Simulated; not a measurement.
**CH₅BSi: a few dozen steps of dynamics**

What does CH₅BSi do in its first 100 fs at constant energy, with the temperature set to 700 K?

Computed with an electronic-structure code, Gaussian basis. Level: PBE/6-31G*.

### Step 1. The relaxed structure

An earlier PBE0-D4 in a triple-zeta def2 set relaxation fixed the geometry.

SMILES `B1C[SiH2]1`, 8 atoms, charge 0, spin multiplicity 1.

Atoms are counted from 1 here; the program's logs count them from 0.

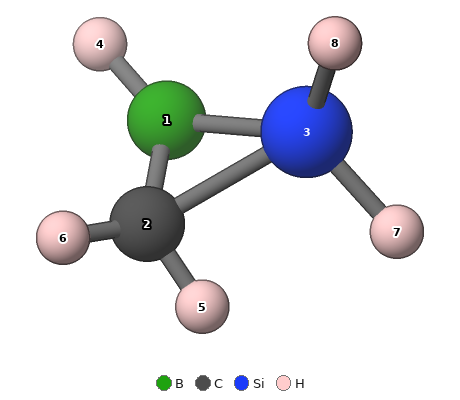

The geometry (boron green, carbon dark grey, silicon blue, hydrogen pink); atoms are numbered from 1 in the order of the file.

### Step 2. Dynamics

The input, in.yaml:

```yaml
crystal:
  periodic: [false, false, false]
  atoms:
    - {symbol: B, position_ang: [-0.998469, 0.252625, -0.555360]}
    - {symbol: C, position_ang: [-0.030914, 0.878802, 0.382583]}
    - {symbol: Si, position_ang: [0.309829, -1.060048, -0.123600]}
    - {symbol: H, position_ang: [-1.560728, 0.669895, -1.513811]}
    - {symbol: H, position_ang: [0.110452, 0.559016, 1.418071]}
    - {symbol: H, position_ang: [0.408692, 1.860825, 0.217550]}
    - {symbol: H, position_ang: [0.502555, -1.696138, 1.198502]}
    - {symbol: H, position_ang: [1.350784, -1.522176, -1.079734]}
basis:
  gaussian: {orbitals: "6-31G*"}
hamiltonian: {xc: {name: PBE}}
md: {timestep: 2 fs, n_steps: 50, ensemble: nve, temperature: 700, initial_velocities: maxwell_boltzmann, seed: 494}
```

Launch:

```console
$ dft run in.yaml --threads 2 --pin off --events-out ev --progress --plain --max-ram 4352MiB
```

The program printed:

```text
Functional definition: PBE
  name "PBE"
  cite "Perdew, Burke & Ernzerhof, Phys. Rev. Lett. 77, 3865 (1996) doi:10.1103/PhysRevLett.77.3865"
  parent pbe
  parameter kappa = 0.804
  parameter beta = 0.06672455060314922
  exchange = pbe_x(kappa = kappa, mu = beta*pi^2/3)
  correlation = pbe_c(beta = beta)
734 factors; their error is unknown
mean field evaluation 1: about -9655.8157 eV, gradient 5.1e1 eV
mean field evaluation 2: about -9635.9005 eV, gradient 8.8e1 eV
mean field evaluation 4: about -9662.6257 eV, gradient 6.8e0 eV
mean field evaluation 8: about -9662.7589 eV, gradient 2.3e-1 eV
mean field evaluation 16: about -9662.7590 eV, gradient 6.3e-5 eV
mean field -9662.75898789 eV, -355.0998431517 hartree, gradient 6.3e-5 eV, S^2 0.000000; 0 other end points of the search recorded, 0 dependent functions left out
the calculation of the forces begins
reference -9662.75901819 eV, -355.0998442651 hartree; 15, 15 occupied and 44, 44 virtual orbitals, 734 factors
md step     0: t =     0.00 fs  T =   700.0 K  F+E_penalty+E_count = -9662.75898789 eV  E_kin = 0.542892 eV  conserved = -9662.21609590 eV  (26 SCF iters)
these checks for a lower state are left out or cut short: starts, cluster_reference, orbital_swaps, neighbouring_geometries, increment
734 factors; their error is unknown
mean field -9662.50319564 eV, -355.0904429600 hartree, gradient 6.8e-6 eV, S^2 0.000000; 0 other end points of the search recorded, 0 dependent functions left out
the calculation of the forces begins
reference -9662.50322619 eV, -355.0904440826 hartree; 15, 15 occupied and 44, 44 virtual orbitals, 734 factors
md step     1: t =     2.00 fs  T =   435.6 K  F+E_penalty+E_count = -9662.50319564 eV  E_kin = 0.337861 eV  conserved = -9662.16533488 eV  (28 SCF iters)
these checks for a lower state are left out or cut short: starts, cluster_reference, orbital_swaps, neighbouring_geometries, increment
734 factors; their error is unknown
mean field -9662.39071180 eV, -355.0863092550 hartree, gradient 6.5e-6 eV, S^2 0.000000; 0 other end points of the search recorded, 0 dependent functions left out
the calculation of the forces begins
reference -9662.39074246 eV, -355.0863103818 hartree; 15, 15 occupied and 44, 44 virtual orbitals, 734 factors
md step     2: t =     4.00 fs  T =   296.5 K  F+E_penalty+E_count = -9662.39071180 eV  E_kin = 0.229961 eV  conserved = -9662.16075092 eV  (29 SCF iters)
[... from here on, the SCF cycles and remarks between the steps are left out ...]
md step     3: t =     6.00 fs  T =   418.8 K  F+E_penalty+E_count = -9662.52334145 eV  E_kin = 0.324842 eV  conserved = -9662.19849906 eV  (29 SCF iters)
md step     4: t =     8.00 fs  T =   316.9 K  F+E_penalty+E_count = -9662.40587851 eV  E_kin = 0.245812 eV  conserved = -9662.16006696 eV  (29 SCF iters)
md step     5: t =    10.00 fs  T =   310.7 K  F+E_penalty+E_count = -9662.43033369 eV  E_kin = 0.240984 eV  conserved = -9662.18935000 eV  (29 SCF iters)
md step     6: t =    12.00 fs  T =   305.6 K  F+E_penalty+E_count = -9662.40581771 eV  E_kin = 0.237031 eV  conserved = -9662.16878623 eV  (29 SCF iters)
md step     7: t =    14.00 fs  T =   374.6 K  F+E_penalty+E_count = -9662.47158313 eV  E_kin = 0.290511 eV  conserved = -9662.18107180 eV  (29 SCF iters)
md step     8: t =    16.00 fs  T =   373.7 K  F+E_penalty+E_count = -9662.48946034 eV  E_kin = 0.289819 eV  conserved = -9662.19964165 eV  (28 SCF iters)
md step     9: t =    18.00 fs  T =   172.7 K  F+E_penalty+E_count = -9662.28179892 eV  E_kin = 0.133914 eV  conserved = -9662.14788491 eV  (29 SCF iters)
md step    10: t =    20.00 fs  T =   329.7 K  F+E_penalty+E_count = -9662.45095539 eV  E_kin = 0.255682 eV  conserved = -9662.19527311 eV  (29 SCF iters)
md step    11: t =    22.00 fs  T =   439.8 K  F+E_penalty+E_count = -9662.52868753 eV  E_kin = 0.341089 eV  conserved = -9662.18759888 eV  (29 SCF iters)
md step    12: t =    24.00 fs  T =   353.6 K  F+E_penalty+E_count = -9662.44595957 eV  E_kin = 0.274254 eV  conserved = -9662.17170581 eV  (30 SCF iters)
md step    13: t =    26.00 fs  T =   369.3 K  F+E_penalty+E_count = -9662.46155564 eV  E_kin = 0.286440 eV  conserved = -9662.17511569 eV  (30 SCF iters)
md step    14: t =    28.00 fs  T =   452.4 K  F+E_penalty+E_count = -9662.52993980 eV  E_kin = 0.350901 eV  conserved = -9662.17903911 eV  (30 SCF iters)
md step    15: t =    30.00 fs  T =   533.7 K  F+E_penalty+E_count = -9662.61418617 eV  E_kin = 0.413896 eV  conserved = -9662.20029054 eV  (30 SCF iters)
md step    16: t =    32.00 fs  T =   385.8 K  F+E_penalty+E_count = -9662.47221078 eV  E_kin = 0.299221 eV  conserved = -9662.17298960 eV  (29 SCF iters)
md step    17: t =    34.00 fs  T =   327.1 K  F+E_penalty+E_count = -9662.42167236 eV  E_kin = 0.253658 eV  conserved = -9662.16801484 eV  (28 SCF iters)
md step    18: t =    36.00 fs  T =   491.6 K  F+E_penalty+E_count = -9662.57620499 eV  E_kin = 0.381240 eV  conserved = -9662.19496458 eV  (29 SCF iters)
md step    19: t =    38.00 fs  T =   423.3 K  F+E_penalty+E_count = -9662.51631444 eV  E_kin = 0.328324 eV  conserved = -9662.18799028 eV  (28 SCF iters)
md step    20: t =    40.00 fs  T =   272.1 K  F+E_penalty+E_count = -9662.37827407 eV  E_kin = 0.211029 eV  conserved = -9662.16724543 eV  (30 SCF iters)
md step    21: t =    42.00 fs  T =   276.9 K  F+E_penalty+E_count = -9662.38859488 eV  E_kin = 0.214784 eV  conserved = -9662.17381097 eV  (30 SCF iters)
md step    22: t =    44.00 fs  T =   333.6 K  F+E_penalty+E_count = -9662.44343806 eV  E_kin = 0.258690 eV  conserved = -9662.18474796 eV  (29 SCF iters)
md step    23: t =    46.00 fs  T =   299.5 K  F+E_penalty+E_count = -9662.41951281 eV  E_kin = 0.232251 eV  conserved = -9662.18726227 eV  (29 SCF iters)
md step    24: t =    48.00 fs  T =   200.2 K  F+E_penalty+E_count = -9662.31984787 eV  E_kin = 0.155262 eV  conserved = -9662.16458562 eV  (28 SCF iters)
md step    25: t =    50.00 fs  T =   327.3 K  F+E_penalty+E_count = -9662.43298458 eV  E_kin = 0.253809 eV  conserved = -9662.17917591 eV  (28 SCF iters)
md step    26: t =    52.00 fs  T =   448.9 K  F+E_penalty+E_count = -9662.53765073 eV  E_kin = 0.348116 eV  conserved = -9662.18953480 eV  (28 SCF iters)
md step    27: t =    54.00 fs  T =   381.1 K  F+E_penalty+E_count = -9662.46908082 eV  E_kin = 0.295583 eV  conserved = -9662.17349773 eV  (28 SCF iters)
md step    28: t =    56.00 fs  T =   371.3 K  F+E_penalty+E_count = -9662.45462809 eV  E_kin = 0.287988 eV  conserved = -9662.16664036 eV  (29 SCF iters)
md step    29: t =    58.00 fs  T =   493.9 K  F+E_penalty+E_count = -9662.56947264 eV  E_kin = 0.383054 eV  conserved = -9662.18641893 eV  (30 SCF iters)
md step    30: t =    60.00 fs  T =   506.6 K  F+E_penalty+E_count = -9662.58010495 eV  E_kin = 0.392930 eV  conserved = -9662.18717504 eV  (29 SCF iters)
md step    31: t =    62.00 fs  T =   336.0 K  F+E_penalty+E_count = -9662.43289022 eV  E_kin = 0.260611 eV  conserved = -9662.17227953 eV  (28 SCF iters)
md step    32: t =    64.00 fs  T =   301.1 K  F+E_penalty+E_count = -9662.40353029 eV  E_kin = 0.233484 eV  conserved = -9662.17004596 eV  (30 SCF iters)
md step    33: t =    66.00 fs  T =   436.2 K  F+E_penalty+E_count = -9662.52620702 eV  E_kin = 0.338274 eV  conserved = -9662.18793323 eV  (30 SCF iters)
md step    34: t =    68.00 fs  T =   426.4 K  F+E_penalty+E_count = -9662.51306413 eV  E_kin = 0.330664 eV  conserved = -9662.18239971 eV  (29 SCF iters)
md step    35: t =    70.00 fs  T =   338.5 K  F+E_penalty+E_count = -9662.43173779 eV  E_kin = 0.262545 eV  conserved = -9662.16919254 eV  (30 SCF iters)
md step    36: t =    72.00 fs  T =   327.0 K  F+E_penalty+E_count = -9662.42869027 eV  E_kin = 0.253591 eV  conserved = -9662.17509916 eV  (28 SCF iters)
md step    37: t =    74.00 fs  T =   372.3 K  F+E_penalty+E_count = -9662.47587132 eV  E_kin = 0.288737 eV  conserved = -9662.18713387 eV  (27 SCF iters)
md step    38: t =    76.00 fs  T =   281.0 K  F+E_penalty+E_count = -9662.40243900 eV  E_kin = 0.217937 eV  conserved = -9662.18450196 eV  (29 SCF iters)
md step    39: t =    78.00 fs  T =   190.7 K  F+E_penalty+E_count = -9662.30528863 eV  E_kin = 0.147867 eV  conserved = -9662.15742188 eV  (30 SCF iters)
md step    40: t =    80.00 fs  T =   377.7 K  F+E_penalty+E_count = -9662.47809554 eV  E_kin = 0.292967 eV  conserved = -9662.18512831 eV  (29 SCF iters)
md step    41: t =    82.00 fs  T =   505.9 K  F+E_penalty+E_count = -9662.58836531 eV  E_kin = 0.392370 eV  conserved = -9662.19599506 eV  (28 SCF iters)
md step    42: t =    84.00 fs  T =   410.0 K  F+E_penalty+E_count = -9662.49059804 eV  E_kin = 0.317994 eV  conserved = -9662.17260366 eV  (28 SCF iters)
md step    43: t =    86.00 fs  T =   351.3 K  F+E_penalty+E_count = -9662.44034012 eV  E_kin = 0.272444 eV  conserved = -9662.16789578 eV  (29 SCF iters)
md step    44: t =    88.00 fs  T =   453.7 K  F+E_penalty+E_count = -9662.53312681 eV  E_kin = 0.351841 eV  conserved = -9662.18128574 eV  (29 SCF iters)
md step    45: t =    90.00 fs  T =   483.7 K  F+E_penalty+E_count = -9662.56739201 eV  E_kin = 0.375176 eV  conserved = -9662.19221630 eV  (29 SCF iters)
md step    46: t =    92.00 fs  T =   345.9 K  F+E_penalty+E_count = -9662.44100215 eV  E_kin = 0.268241 eV  conserved = -9662.17276097 eV  (28 SCF iters)
md step    47: t =    94.00 fs  T =   360.3 K  F+E_penalty+E_count = -9662.45086970 eV  E_kin = 0.279397 eV  conserved = -9662.17147319 eV  (28 SCF iters)
md step    48: t =    96.00 fs  T =   460.7 K  F+E_penalty+E_count = -9662.55210688 eV  E_kin = 0.357276 eV  conserved = -9662.19483080 eV  (28 SCF iters)
md step    49: t =    98.00 fs  T =   351.7 K  F+E_penalty+E_count = -9662.44852250 eV  E_kin = 0.272746 eV  conserved = -9662.17577668 eV  (28 SCF iters)
these checks for a lower state are left out or cut short: starts, cluster_reference, orbital_swaps, neighbouring_geometries, increment
734 factors; their error is unknown
mean field -9662.34988259 eV, -355.0848088092 hartree, gradient 1.2e-5 eV, S^2 0.000000; 0 other end points of the search recorded, 0 dependent functions left out
the calculation of the forces begins
reference -9662.34991213 eV, -355.0848098947 hartree; 15, 15 occupied and 44, 44 virtual orbitals, 734 factors
734 factors; their error is unknown
mean field evaluation 416: about -9662.3498 eV, gradient 2.1e-1 eV
mean field -9662.34988259 eV, -355.0848088092 hartree, gradient 1.2e-5 eV, S^2 0.000000; 1 other end points of the search recorded, 0 dependent functions left out
the calculation of the forces begins
reference -9662.34991213 eV, -355.0848098947 hartree; 15, 15 occupied and 44, 44 virtual orbitals, 734 factors
md step    50: t =   100.00 fs  T =   235.2 K  F+E_penalty+E_count = -9662.34988259 eV  E_kin = 0.182443 eV  conserved = -9662.16743909 eV  (27 SCF iters)
Total energy: -9662.34991213 eV, -355.0848098947 hartree
Atom 0 at    -1.052332     0.245176    -0.552185 Å, force     1.107678    -0.121117     0.654934 eV/Å
Atom 1 at    -0.018920     0.849620     0.402323 Å, force    -0.166590    -0.238926     1.209622 eV/Å
Atom 2 at     0.305599    -1.044839    -0.135313 Å, force    -0.064480    -1.531369     2.037860 eV/Å
Atom 3 at    -1.376032     0.637502    -1.623835 Å, force    -0.378658     0.300425    -0.103994 eV/Å
Atom 4 at     0.311459     0.752101     1.496944 Å, force    -0.877751    -0.412022    -1.172688 eV/Å
Atom 5 at     0.448161     1.762348     0.100719 Å, force     0.333691     1.125165    -0.582912 eV/Å
Atom 6 at     0.525744    -1.846750     1.290663 Å, force    -0.329495     1.020646    -1.529399 eV/Å
Atom 7 at     1.455005    -1.429920    -0.966832 Å, force     0.375605    -0.142802    -0.513422 eV/Å
Dipole moment:     0.130291     0.130622     0.080144 e Å
```

Run time: 35 s. Hardware: 2 threads of Arm Neoverse V2, shared host.

### Step 3. The trajectory

One row in 4; energies are counted from the first frame:

```csv
time (fs),T (K),potential (meV),conserved (meV),Si3–H7 (Å)
0.0,700,0.0,0.00,1.480
8.0,317,353.1,56.03,1.589
16.0,374,269.5,16.45,1.424
24.0,354,313.0,44.39,1.627
32.0,386,286.8,43.11,1.383
40.0,272,380.7,48.85,1.644
48.0,200,439.1,51.51,1.374
56.0,371,304.4,49.46,1.647
64.0,301,355.5,46.05,1.395
72.0,327,330.3,41.00,1.619
80.0,378,280.9,30.97,1.440
88.0,454,225.9,34.81,1.578
96.0,461,206.9,21.26,1.504
```

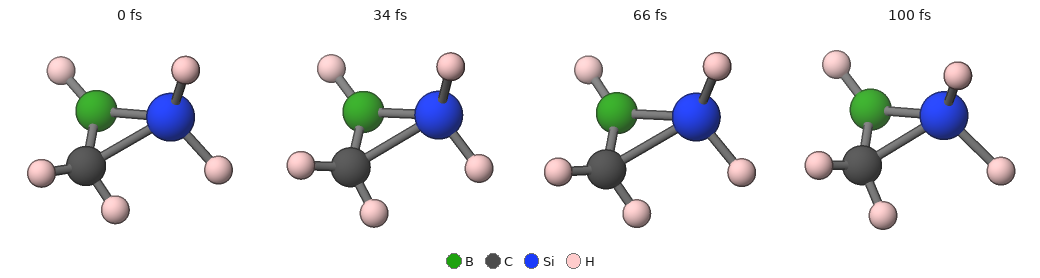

Four frames; sticks are those of the first frame.

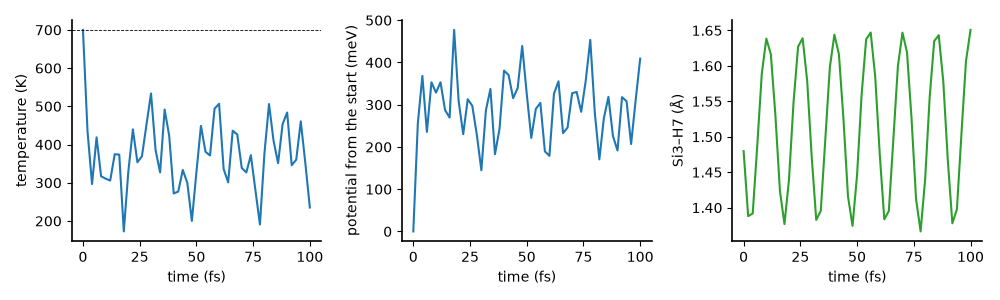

Temperature (the set value dashed), potential energy and the bond that swings most.

Positions (Å) and forces (eV/Å) at 100.0 fs:

```xyz
8

B    -1.052    0.245   -0.552    1.108   -0.121    0.655
C    -0.019    0.850    0.402   -0.167   -0.239    1.210
Si    0.306   -1.045   -0.135   -0.064   -1.531    2.038
H    -1.376    0.638   -1.624   -0.379    0.300   -0.104
H     0.311    0.752    1.497   -0.878   -0.412   -1.173
H     0.448    1.762    0.101    0.334    1.125   -0.583
H     0.526   -1.847    1.291   -0.329    1.021   -1.529
H     1.455   -1.430   -0.967    0.376   -0.143   -0.513
```

### Step 4. Outcome

| quantity | value |
| --- | --- |
| length | 50 steps of 2.0 fs |
| temperature, first and last frame | 700, 235 K |
| temperature, second half | mean 380 K, from 191 to 507 K |
| swing of the potential | 477 meV |
| largest change of the conserved energy | 68.21 meV |
| range of Si3–H7 | 1.367 to 1.651 Å |

What this shows: The temperature starts at 700 K and ranges from 173 to 700 K; in so small a system it swings widely. The conserved energy moves by 68.21 meV, 14.3 % of the potential's swing: the step is long for the fastest motion. Si3–H7 swings most, by 0.28 Å; no bond breaks. A run of 100 fs gives no averages.
